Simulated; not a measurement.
# BiTeI: reflectivity and absorption

BiTeI in the trigonal space group P3m1, with a = 4.263 Å and c = 6.584 Å. The program computed the response with r²SCAN, for independent particles, on a mesh of 9 × 9 × 5 k-points with the bands interpolated in between, with Gaussian lines of 0.17 eV full width. The curves follow from the dielectric function for the field across the optic axis.

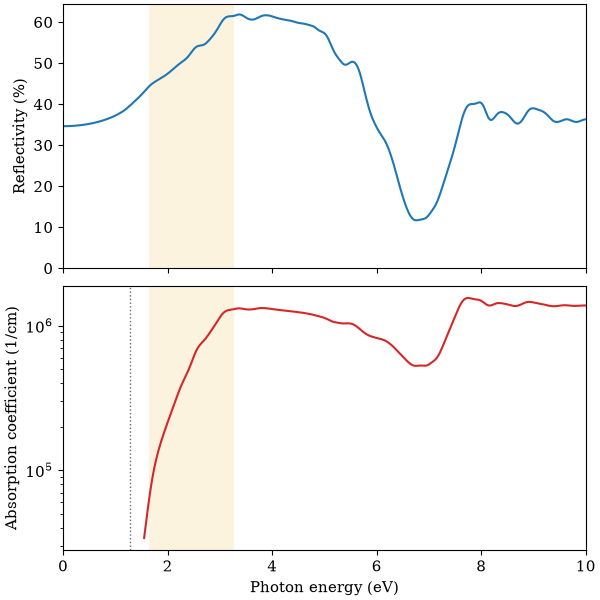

At normal incidence a surface in air reflects 34.6 % of light far below the gap, as long as the ions hold still. The dotted line marks the smallest vertical gap, 1.28 eV. The absorption curve is drawn from 1.5 eV on, since nearer the gap the width of the lines shapes it. At 2.5 eV the coefficient is 610000 per cm, so the intensity falls to 1/e within 16.3 nm. Visible light is shaded.

Local fields are left out. Two errors of the gap work against each other: r²SCAN as a rule makes it too small, and leaving out spin–orbit coupling, which is sizeable for Bi, I and Te, as a rule makes it too large.

Measured cost: 77 s on 4 threads of Intel Xeon at 2.60GHz (Ice Lake), shared host (SCF, optical response and bands, r2SCAN, BiTeI, 3 atoms, k-mesh 6×6×4, cutoff 500 eV, dense mesh 9×9×5).
